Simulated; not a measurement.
# Lattice vibrations of NaH along high-symmetry lines

NaH in the cubic space group Fm3̄m; a = 4.837 Å. The phonons were computed with PBE by density-functional perturbation theory on 4 × 4 × 4 wavevectors (a plane-wave cutoff of 1197 eV and 8 × 8 × 8 k-points). Acoustic and optical branches have colours of their own. The density of states beside it is slightly smoothed.

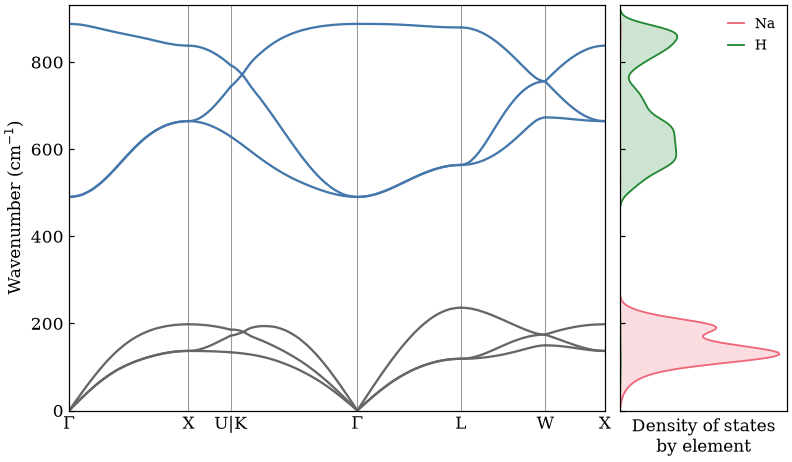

## Read from the plot

1. What is the highest frequency on the path, in cm⁻¹ and in THz?
2. What do the slopes of the acoustic branches at Γ tell?
3. How many atoms does the primitive cell hold, judging by the number of branches?
4. Which of the acoustic branches coincide along a line from Γ?

## Answers

1. 888 cm⁻¹, which is 26.61 THz.
2. The slopes of the acoustic branches next to Γ give speeds of sound towards X of 4.0 km/s for the two transverse waves and 5.6 km/s for the longitudinal one.
3. Two: there are 6 branches, three for each atom.
4. Along Γ–X, for example, the two lowest branches coincide: they are the transverse acoustic pair, which reaches 137 cm⁻¹ at X.

Under the gap Na carries nearly 100 % of the kinetic energy, over it H carries nearly 100 %. The LO–TO splitting is included. It puts the highest mode at Γ, approached from X, at 888 cm⁻¹; without it all modes there would lie at 490 cm⁻¹ or below.

Run time: 34 s on 4 threads of AMD EPYC 9R45 (Zen 5), shared host (DFPT phonons, PBE, NaH, 2 atoms, k-mesh 8×8×8, cutoff 1197.3 eV, q-mesh 4×4×4).
